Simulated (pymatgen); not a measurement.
# Simulated neutron powder pattern of WS₂

WS₂ is hexagonal, space group P6₃/mmc (No. 194). What is shown is a simulation from the crystal structure: neutrons of 2.41 Å, from 5° to 150°, kinematic theory, B factors of 1.0 to 1.7 Å². Lines under 0.5 % of the strongest are left out.

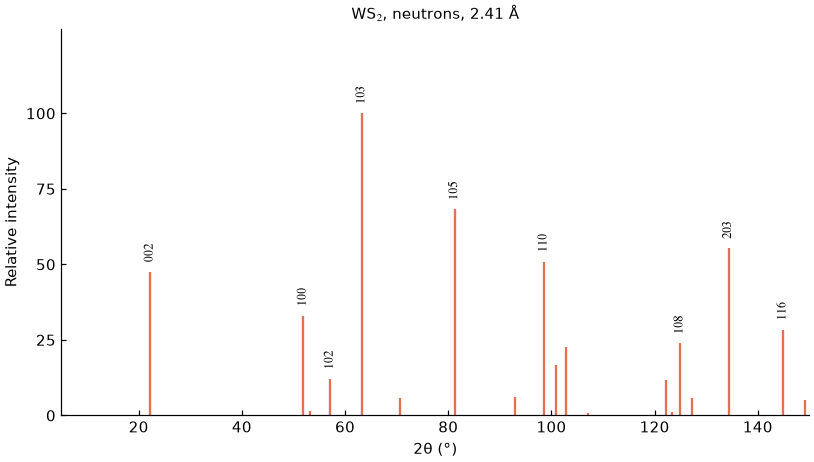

**(110) stands at 98.55° and (002) at 22.23°. What are a and c of this hexagonal cell?** (110) gives a = d√(4(h² + hk + k²)/3) = 1.590 × 2.000 = 3.18 Å; (002) gives c = 2d = 2 × 6.250 = 12.50 Å.

**Which spacing of lattice planes gives the strongest line?** d = λ / (2 sin θ) = 2.4100 / (2 × sin 31.635°) = 2.297 Å; the planes are (103).

**Where would the line at 51.90° stand with neutrons of 1.8 Å?** The spacing stays at 2.754 Å, so sin θ = 1.8 / (2 × 2.754) = 0.3268 and 2θ = 38.1°.

Cost of the run (pymatgen, neutron powder pattern, WS2): 1.9 s of wall time on 1 thread of Arm Neoverse N1, shared host.
